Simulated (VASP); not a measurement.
# Electronic density of states of Ir

Iridium (Ir), cubic, space group Fm3̄m (No. 225), with a = 3.861 Å. An optB86b-vdW calculation by VASP (15 × 15 × 15 k-points). The cell was relaxed with optB86b-vdW. Zero is the Fermi level.

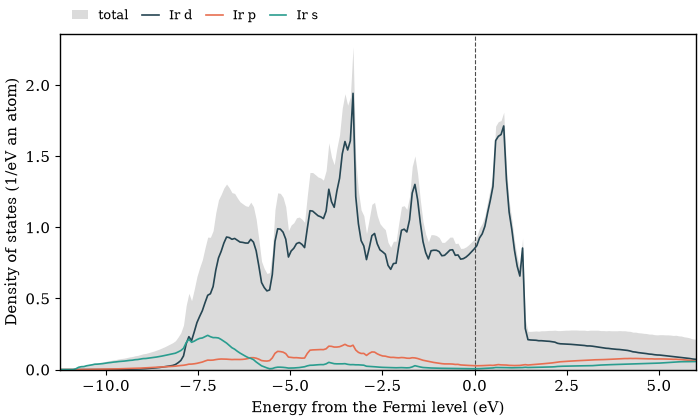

At the Fermi level there are 0.92 states per eV and atom; within 0.3 eV of it the states are almost all Ir d. By $\gamma = \pi^2 k_B^2 N(E_F)/3$ this means an electronic heat capacity of 2.2 mJ/(mol K²) times the temperature, before electron–phonon coupling raises it. From about −10.7 eV up to zero the filled states follow one another without a break and hold 9 electrons an atom; taken together they are mostly Ir d (about 80 %). The curves by orbital and the shares of the total count only what lies inside spheres round the atoms; the rest lies between them. The run leaves out spin–orbit coupling, which for Ir splits and shifts bands noticeably.

Cost of the run (VASP, SCF and DOS, optB86b-vdW, Ir, 1 atom, k-mesh 15×15×15, cutoff 400 eV): 19 s of wall time on 2 MPI ranks of AMD EPYC 7R43 (Zen 3), shared host.
